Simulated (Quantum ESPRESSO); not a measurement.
# ZrO2 (Cubic zirconia): band edges, effective masses and transport

Aim: where do the bands of ZrO2 (Cubic zirconia) have their extrema, how heavy are electrons and holes, and what Seebeck coefficient follows?

Program: Quantum ESPRESSO 7.5. Level of theory: DFT PBE, scalar-relativistic, plane waves, PseudoDojo norm-conserving pseudopotentials. Results are calculated unless marked as measured.

The database entry behind the starting cell differs from later determinations by our own check (about 0.5 % short), so it need not match the best structure at ambient conditions.

## Step 1: The starting structure

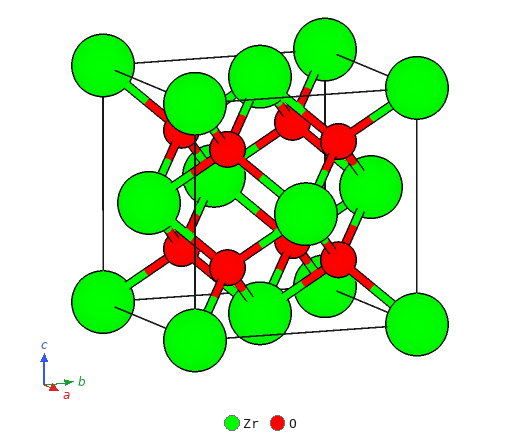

Start, viewed slightly off an axis; zirconium green, oxygen red. This picture shows the conventional cell, with its axes. Some periodic images of atoms are drawn too.

Coordinates:

```cif
data_structure
_symmetry_space_group_name_H-M 'Fm-3m'
_symmetry_Int_Tables_number 225
_cell_length_a 5.0700
_cell_length_b 5.0700
_cell_length_c 5.0700
_cell_angle_alpha 90.000
_cell_angle_beta 90.000
_cell_angle_gamma 90.000
_cell_volume 130.32
loop_
_atom_site_label
_atom_site_type_symbol
_atom_site_symmetry_multiplicity
_atom_site_Wyckoff_symbol
_atom_site_fract_x
_atom_site_fract_y
_atom_site_fract_z
_atom_site_occupancy
Zr1 Zr 4 a 0.00000 0.00000 0.00000 1
O1 O 8 c 0.25000 0.75000 0.75000 1
```

## Step 2: A first look on a coarse mesh

A cheap first run: it tells metal from semiconductor and sets the mesh and the occupations of what follows.

Contents of probe.in:

```
&CONTROL
  calculation = 'scf'
  prefix      = 'x'
  outdir      = './tmp'
  pseudo_dir  = './pseudo'
  tprnfor     = .true.
  tstress     = .true.
  verbosity   = 'high'
/
&SYSTEM
  ibrav       = 0
  nat         = 3
  ntyp        = 2
  ecutwfc     = 84.0
  occupations = 'smearing'
  smearing    = 'gaussian'
  degauss     = 0.01
/
&ELECTRONS
  conv_thr         = 1.0d-07
  mixing_beta      = 0.7
  electron_maxstep = 100
/
ATOMIC_SPECIES
 Zr     91.2240  Zr.upf
 O      15.9990  O.upf
CELL_PARAMETERS angstrom
     0.000000000    2.535000000    2.535000000
     2.535000000    0.000000000    2.535000000
     2.535000000    2.535000000    0.000000000
ATOMIC_POSITIONS crystal
 Zr     0.000000000   0.000000000   0.000000000
 O      0.250000000   0.250000000   0.250000000
 O      0.750000000   0.750000000   0.750000000
K_POINTS automatic
 6 6 6 0 0 0
```

The run is started by

```console
> OMP_NUM_THREADS=1 mpirun -n 8 pw.x -nk 8 -in probe.in > probe.out
```

Output:

```text
Program PWSCF v.7.5

     This program is part of the open-source Quantum ESPRESSO suite
     for quantum simulation of materials; please cite
         "P. Giannozzi et al., J. Phys.:Condens. Matter 21 395502 (2009);
         "P. Giannozzi et al., J. Phys.:Condens. Matter 29 465901 (2017);
         "P. Giannozzi et al., J. Chem. Phys. 152 154105 (2020);
     in publications or presentations arising from this work. More details at

     Message from routine setup:
     using ibrav=0 with symmetry is DISCOURAGED, use correct ibrav instead

     G-vector sticks info
     --------------------
     sticks:   dense  smooth     PW     G-vecs:    dense   smooth      PW
     Sum        1069    1069    313                22995    22995    3695

     Using Slab Decomposition

     bravais-lattice index     =            0
     lattice parameter (alat)  =       6.7747  a.u.
     unit-cell volume          =     219.8672 (a.u.)^3
     number of atoms/cell      =            3
     number of atomic types    =            2
     number of electrons       =        24.00
     number of Kohn-Sham states=           16
     kinetic-energy cutoff     =      84.0000  Ry
     charge density cutoff     =     336.0000  Ry
     scf convergence threshold =      1.0E-07
     mixing beta               =       0.7000
     number of iterations used =            8  plain     mixing
     Exchange-correlation= PBE
                           (   1   4   3   4   0   0   0)

     celldm(1)=   6.774727  celldm(2)=   0.000000  celldm(3)=   0.000000
     celldm(4)=   0.000000  celldm(5)=   0.000000  celldm(6)=   0.000000

     crystal axes: (cart. coord. in units of alat)
               a(1) = (   0.000000   0.707107   0.707107 )
               a(2) = (   0.707107   0.000000   0.707107 )
               a(3) = (   0.707107   0.707107   0.000000 )

     reciprocal axes: (cart. coord. in units 2 pi/alat)
               b(1) = ( -0.707107  0.707107  0.707107 )
               b(2) = (  0.707107 -0.707107  0.707107 )
               b(3) = (  0.707107  0.707107 -0.707107 )

     PseudoPot. # 1 for Zr read from file:
     ./pseudo/Zr.upf
     Pseudo is Norm-conserving + core correction, Zval = 12.0
     Using radial grid of 1622 points,  6 beta functions with:
                l(1) =   0
                l(2) =   0
                l(3) =   1
                l(4) =   1
                l(5) =   2
                l(6) =   2

     PseudoPot. # 2 for O  read from file:
     ./pseudo/O.upf
     Pseudo is Norm-conserving + core correction, Zval =  6.0
     Using radial grid of  936 points,  5 beta functions with:
                l(1) =   0
                l(2) =   0
                l(3) =   1
                l(4) =   1
                l(5) =   2

     atomic species   valence    mass     pseudopotential
     Zr               12.00    91.22400     Zr( 1.00)
     O                 6.00    15.99900     O ( 1.00)

     48 Sym. Ops., with inversion, found

                                    s                        frac. trans.

      isym =  1     identity

 cryst.   s( 1) = (     1          0          0      )
                  (     0          1          0      )
                  (     0          0          1      )

 cart.    s( 1) = (  1.0000000 -0.0000000  0.0000000 )
                  ( -0.0000000  1.0000000  0.0000000 )
                  ( -0.0000000  0.0000000  1.0000000 )

      isym =  2     180 deg rotation - cart. axis [0,0,1]

 cryst.   s( 2) = (     0          1         -1      )
                  (     1          0         -1      )
                  (     0          0         -1      )

 cart.    s( 2) = ( -1.0000000  0.0000000  0.0000000 )
                  (  0.0000000 -1.0000000  0.0000000 )
                  (  0.0000000 -0.0000000  1.0000000 )

      isym =  3     180 deg rotation - cart. axis [0,1,0]

 cryst.   s( 3) = (     0         -1          1      )
                  (     0         -1          0      )
                  (     1         -1          0      )

 cart.    s( 3) = ( -1.0000000 -0.0000000 -0.0000000 )
                  (  0.0000000  1.0000000 -0.0000000 )
                  (  0.0000000  0.0000000 -1.0000000 )

      isym =  4     180 deg rotation - cart. axis [1,0,0]

 cryst.   s( 4) = (    -1          0          0      )
                  (    -1          0          1      )
                  (    -1          1          0      )

 cart.    s( 4) = (  1.0000000  0.0000000 -0.0000000 )
                  ( -0.0000000 -1.0000000 -0.0000000 )
                  ( -0.0000000 -0.0000000 -1.0000000 )

      isym =  5     180 deg rotation - cart. axis [1,1,0]

 cryst.   s( 5) = (    -1          0          1      )
[...]
cart.    s( 5) = ( -0.0000000  1.0000000 -0.0000000 )
[...]
isym =  6     180 deg rotation - cart. axis [1,-1,0]

 cryst.   s( 6) = (     0         -1          0      )
[...]
cart.    s( 6) = (  0.0000000 -1.0000000 -0.0000000 )
[...]
isym =  7      90 deg rotation - cart. axis [0,0,-1]

 cryst.   s( 7) = (     0          1          0      )
[...]
cart.    s( 7) = (  0.0000000  1.0000000  0.0000000 )
[...]
isym =  8      90 deg rotation - cart. axis [0,0,1]

 cryst.   s( 8) = (     1          0         -1      )
[...]
cart.    s( 8) = ( -0.0000000 -1.0000000  0.0000000 )
[...]
isym =  9     180 deg rotation - cart. axis [1,0,1]

 cryst.   s( 9) = (    -1          1          0      )
[...]
cart.    s( 9) = (  0.0000000  0.0000000  1.0000000 )
[...]
isym = 10     180 deg rotation - cart. axis [-1,0,1]

 cryst.   s(10) = (     0          0         -1      )
[...]
cart.    s(10) = ( -0.0000000  0.0000000 -1.0000000 )
[...]
isym = 11      90 deg rotation - cart. axis [0,1,0]

 cryst.   s(11) = (     0          0          1      )
[...]
cart.    s(11) = ( -0.0000000 -0.0000000  1.0000000 )
[...]
isym = 12      90 deg rotation - cart. axis [0,-1,0]

 cryst.   s(12) = (     1         -1          0      )
[...]
cart.    s(12) = (  0.0000000 -0.0000000 -1.0000000 )
[...]
isym = 13     180 deg rotation - cart. axis [0,1,1]

 cryst.   s(13) = (     1          0          0      )
[...]
cart.    s(13) = ( -1.0000000  0.0000000 -0.0000000 )
[...]
isym = 14     180 deg rotation - cart. axis [0,1,-1]

[...]
occupation numbers
     1.0000   1.0000   1.0000   1.0000   1.0000   1.0000   1.0000   1.0000
     1.0000   1.0000   1.0000   1.0000   0.0000   0.0000   0.0000   0.0000

          k =-0.3536-0.3536 0.3536 (  2884 PWs)   bands (ev):

   -35.5693 -14.1565 -13.5153 -13.5153  -4.8026  -3.5072   8.1506   8.1506
     9.8766   9.9328  10.7676  10.7676  16.4657  16.4657  18.6226  20.9906

     occupation numbers
     1.0000   1.0000   1.0000   1.0000   1.0000   1.0000   1.0000   1.0000
     1.0000   1.0000   1.0000   1.0000   0.0000   0.0000   0.0000   0.0000

          k = 0.2357 0.0000-0.0000 (  2842 PWs)   bands (ev):

[...]
occupation numbers
[...]
k = 0.3536 0.1179-0.1179 (  2863 PWs)   bands (ev):

[...]
occupation numbers
[...]
k =-0.2357-0.4714 0.4714 (  2859 PWs)   bands (ev):

[...]
occupation numbers
[...]
k =-0.1179-0.3536 0.3536 (  2861 PWs)   bands (ev):

[...]
occupation numbers
[...]
k = 0.0000-0.2357 0.2357 (  2848 PWs)   bands (ev):

[...]
occupation numbers
[...]
k = 0.4714 0.0000-0.0000 (  2854 PWs)   bands (ev):

[...]
occupation numbers
[...]
k =-0.1179-0.5893 0.5893 (  2856 PWs)   bands (ev):

[...]
occupation numbers
[...]
k =-0.0000-0.4714 0.4714 (  2858 PWs)   bands (ev):

[...]
occupation numbers
[...]
k =-0.7071 0.0000 0.0000 (  2874 PWs)   bands (ev):

[...]
occupation numbers
[...]
k =-0.2357-0.4714 0.7071 (  2862 PWs)   bands (ev):

[...]
occupation numbers
[...]
k =-0.1179-0.3536 0.5893 (  2870 PWs)   bands (ev):

   -35.5570 -14.0021 -13.8328 -13.5866  -4.1873  -3.8672   7.7024   8.0777
     9.4100  10.1938  11.2777  11.6551  16.7063  16.9894  18.7493  19.3834

     occupation numbers
     1.0000   1.0000   1.0000   1.0000   1.0000   1.0000   1.0000   1.0000
     1.0000   1.0000   1.0000   1.0000   0.0000   0.0000   0.0000   0.0000

          k =-0.7071 0.2357 0.0000 (  2860 PWs)   bands (ev):

   -35.5529 -14.0754 -13.7819 -13.6277  -4.1922  -3.7820   7.0314   8.4107
     9.6279  10.4397  10.9826  12.2644  16.6872  17.1727  18.5541  19.2029

     occupation numbers
     1.0000   1.0000   1.0000   1.0000   1.0000   1.0000   1.0000   1.0000
     1.0000   1.0000   1.0000   1.0000   0.0000   0.0000   0.0000   0.0000

     the Fermi energy is    13.8573 ev

!    total energy              =    -167.81254025 Ry
     estimated scf accuracy    <       0.00000004 Ry
     smearing contrib. (-TS)   =      -0.00000000 Ry
     internal energy E=F+TS    =    -167.81254025 Ry

     The total energy is F=E-TS. E is the sum of the following terms:
     one-electron contribution =     -21.92749705 Ry
     hartree contribution      =      26.75888311 Ry
     xc contribution           =     -36.98370842 Ry
     ewald contribution        =    -135.66021788 Ry

     convergence has been achieved in   8 iterations

     Forces acting on atoms (cartesian axes, Ry/au):

     atom    1 type  1   force =    -0.00000000   -0.00000000    0.00000000
     atom    2 type  2   force =     0.00000000   -0.00000000    0.00000000
     atom    3 type  2   force =    -0.00000000    0.00000000   -0.00000000
     The non-local contrib.  to forces
     atom    1 type  1   force =    -0.00000000   -0.00000000    0.00000000
     atom    2 type  2   force =    -0.00000000    0.00000000   -0.00000000
     atom    3 type  2   force =     0.00000000   -0.00000000    0.00000000
     The ionic contribution  to forces
     atom    1 type  1   force =     0.00000000    0.00000000    0.00000000
     atom    2 type  2   force =     0.00000000   -0.00000000    0.00000000
     atom    3 type  2   force =    -0.00000000    0.00000000    0.00000000
     The local contribution  to forces
     atom    1 type  1   force =     0.00000000    0.00000000    0.00000000
     atom    2 type  2   force =    -0.00000000   -0.00000000   -0.00000000
     atom    3 type  2   force =    -0.00000000   -0.00000000   -0.00000000
     The core correction contribution to forces
     atom    1 type  1   force =    -0.00000000    0.00000000    0.00000000
     atom    2 type  2   force =    -0.00000000    0.00000000   -0.00000000
     atom    3 type  2   force =     0.00000000   -0.00000000   -0.00000000
     The Hubbard contrib.    to forces
     atom    1 type  1   force =     0.00000000    0.00000000    0.00000000
     atom    2 type  2   force =     0.00000000    0.00000000    0.00000000
     atom    3 type  2   force =     0.00000000    0.00000000    0.00000000
     The SCF correction term to forces
     atom    1 type  1   force =    -0.00000000    0.00000000   -0.00000000
     atom    2 type  2   force =    -0.00000000   -0.00000000   -0.00000000
     atom    3 type  2   force =     0.00000000    0.00000000    0.00000000

     Total force =     0.000000     Total SCF correction =     0.000000

     Computing stress (Cartesian axis) and pressure

          total   stress  (Ry/bohr**3)                   (kbar)     P=       63.31
   0.00043034  -0.00000000   0.00000000           63.31       -0.00        0.00
   0.00000000   0.00043034  -0.00000000            0.00       63.31       -0.00
  -0.00000000  -0.00000000   0.00043034           -0.00       -0.00       63.31

     kinetic stress (kbar)  32692.21     -0.00     -0.00
                               -0.00  32692.21     -0.00
                               -0.00     -0.00  32692.21

     local   stress (kbar)  -5150.47     -0.00     -0.00
                               -0.00  -5150.47     -0.00
                               -0.00     -0.00  -5150.47

     nonloc. stress (kbar)   3662.46     -0.00     -0.00
                               -0.00   3662.46     -0.00
                               -0.00     -0.00   3662.46

     hartree stress (kbar)   5967.80      0.00      0.00
                                0.00   5967.80      0.00
                                0.00      0.00   5967.80

     exc-cor stress (kbar)    639.25     -0.00      0.00
                               -0.00    639.25      0.00
                                0.00      0.00    639.25

     corecor stress (kbar)  -7492.84      0.00     -0.00
                                0.00  -7492.84     -0.00
                               -0.00     -0.00  -7492.84

     ewald   stress (kbar) -30255.09      0.00     -0.00
                                0.00 -30255.09      0.00
                               -0.00      0.00 -30255.09

     hubbard stress (kbar)      0.00      0.00      0.00
                                0.00      0.00      0.00
                                0.00      0.00      0.00

     DFT-D   stress (kbar)      0.00      0.00      0.00
[...]
XDM     stress (kbar)      0.00      0.00      0.00
[...]
dft-nl  stress (kbar)      0.00      0.00      0.00
                                0.00      0.00      0.00
                                0.00      0.00      0.00

     TS-vdW  stress (kbar)      0.00      0.00      0.00
                                0.00      0.00      0.00
                                0.00      0.00      0.00

     MDB     stress (kbar)      0.00      0.00      0.00
                                0.00      0.00      0.00
                                0.00      0.00      0.00

     3D-RISM stress (kbar)      0.00      0.00      0.00
                                0.00      0.00      0.00
                                0.00      0.00      0.00

     Writing all to output data dir ./tmp/x.save/ :
     XML data file, charge density, pseudopotentials, collected wavefunctions

   JOB DONE.
```

Run time: 2.3 s. Hardware: 8 MPI ranks of Intel Xeon 6975P-C (Granite Rapids), shared host; peak memory 0.08 GiB.

A gap read on the k-mesh alone can miss the band edges.

This step gave:

```
free energy                  : -2283.2059 eV
energy per atom              : -761.0686 eV
volume per atom              : 10.86 Å³
pressure                     : 6.331 GPa
gap on the ground-state mesh : 3.400 eV
```

The cell starts compressed (6.3 GPa), and the mesh shows a gap of 3.40 eV.

[end of part 1 of 5]

[Launcher and loader lines and one remark on files are left out of these logs.]

[Logs are printed without paths, hosts, clocks, repeated set-up lines and the standing remarks that a program may print on its own settings, such as how far it seeks lower states.]

[Hosts, paths, dates, database ids (printed as entryN), source tags and the programs' standing remarks are cut or masked in the printed files.]
